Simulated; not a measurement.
# Mg₂Ge: vibrational heat capacity

Mg₂Ge (space group Fm3̄m, No. 225), with a = 6.422 Å. The phonons behind the curve were computed with PBE by linear response on a 4 × 4 × 4 mesh of wavevectors, at the computed lattice constants.

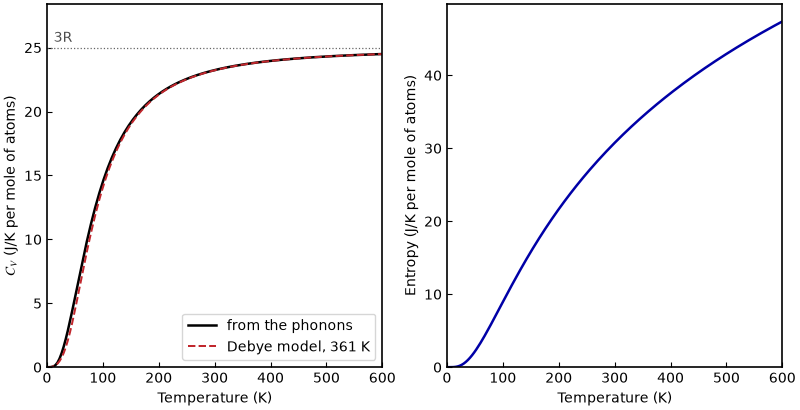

At 300 K the heat capacity is 23.2 J/K per mole of atoms, 93 % of the classical 3R = 24.9. Half of 3R is reached at 86 K and 90 % at 244 K. The highest phonon frequency is 324 cm⁻¹, which corresponds to 467 K: far below that temperature the stiffest modes are hardly excited. The dashed line is a Debye model with 361 K, taken from the second moment of the spectrum. It departs most near 52 K, where it is 1.0 J/K lower than the sum over the computed modes. The vibrational entropy at 300 K is 30.7 J/K per mole of atoms. All of this is harmonic, at constant volume.

Run time: 16 min on 4 threads of Arm Neoverse N1, shared host (DFPT phonons, PBE, Mg2Ge, 3 atoms, k-mesh 12×12×12, cutoff 420 eV, q-mesh 4×4×4).
